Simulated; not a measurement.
# Which transitions make the dielectric constant of LiCl?

LiCl, cubic, space group Fm3̄m (No. 225), a = 5.143 Å. The response was computed with PBEsol, from independent transitions between the bands, on a mesh of 12 × 12 × 12 k-points with the bands interpolated in between, with Gaussian lines of 0.17 eV full width.

All transitions between bands add to the electrons' share of the dielectric constant, ε∞, each weighted by the inverse of its energy.

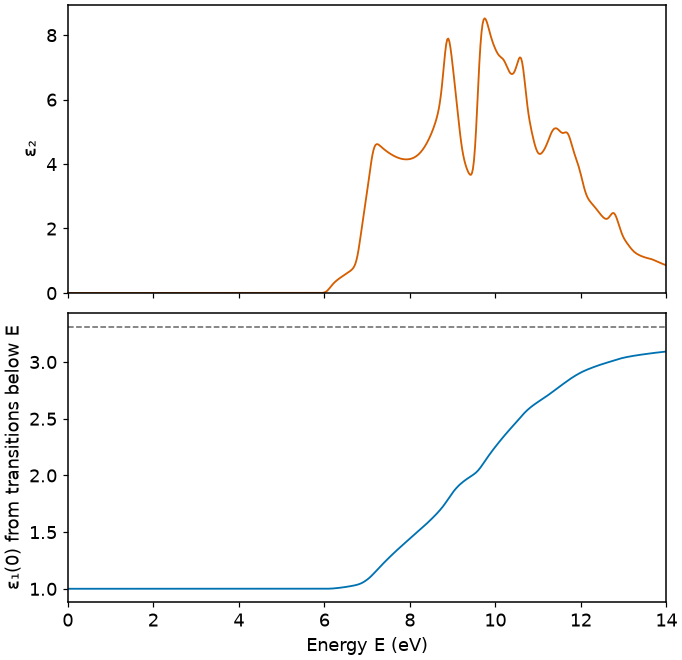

The lower curve adds up the transitions by ε₁(0) = 1 + (2/π) ∫ ε₂(E)/E dE, from zero to the energy on the axis. The dashed line marks where the run's own curve of ε₁ starts, 3.31. Half of what exceeds 1 is reached at 9.8 eV; transitions above 12 eV add 0.40. The integral ends at 3.09; the missing 0.22 belongs to transitions beyond the plot. Weighted with E instead of 1/E, the same integral counts electrons: up to 14 eV it comes to 4.9 electrons for each LiCl.

Without local fields ε∞ as a rule comes out larger than with them. The attraction between electron and hole is left out; with a gap this wide it binds excitons that shape the first part of a measured spectrum. PBEsol as a rule gives too small a gap, and with it too large a dielectric constant.

Run time: 2 s on 4 threads of Intel Xeon Platinum 8559C (Emerald Rapids), shared host (SCF, optical response and bands, PBEsol, LiCl, 2 atoms, k-mesh 8×8×8, cutoff 420 eV, dense mesh 12×12×12).
